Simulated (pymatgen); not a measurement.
# Simulated neutron powder pattern of SmMnSbO

SmMnSbO is tetragonal, space group P4/nmm (No. 129). What is shown is a simulation from the crystal structure: neutrons of 2.0775 Å, from 10° to 80°, kinematic theory, the atoms at rest. Lines under 0.5 % of the strongest are left out.

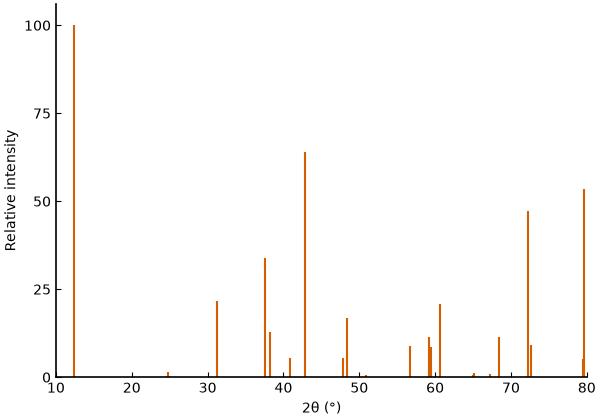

## Read from the plot

1. Where would the line at 79.68° stand with neutrons of 1.15 Å?
2. Which spacing of lattice planes gives the strongest line?
3. (200) stands at 59.15° and (001) at 12.34°. What are a and c of this tetragonal cell?

## Answers

1. The spacing stays at 1.621 Å, so sin θ = 1.15 / (2 × 1.621) = 0.3547 and 2θ = 41.5°.
2. d = λ / (2 sin θ) = 2.0775 / (2 × sin 6.170°) = 9.665 Å; the planes are (001).
3. (200) gives a = d√(h² + k²) = 2.105 × 2.000 = 4.21 Å; (001) gives c = d = 9.667 Å.

Cost of the run (pymatgen, neutron powder pattern, SmMnSbO): 1.4 s of wall time on 1 thread of Arm Neoverse V1, shared host.
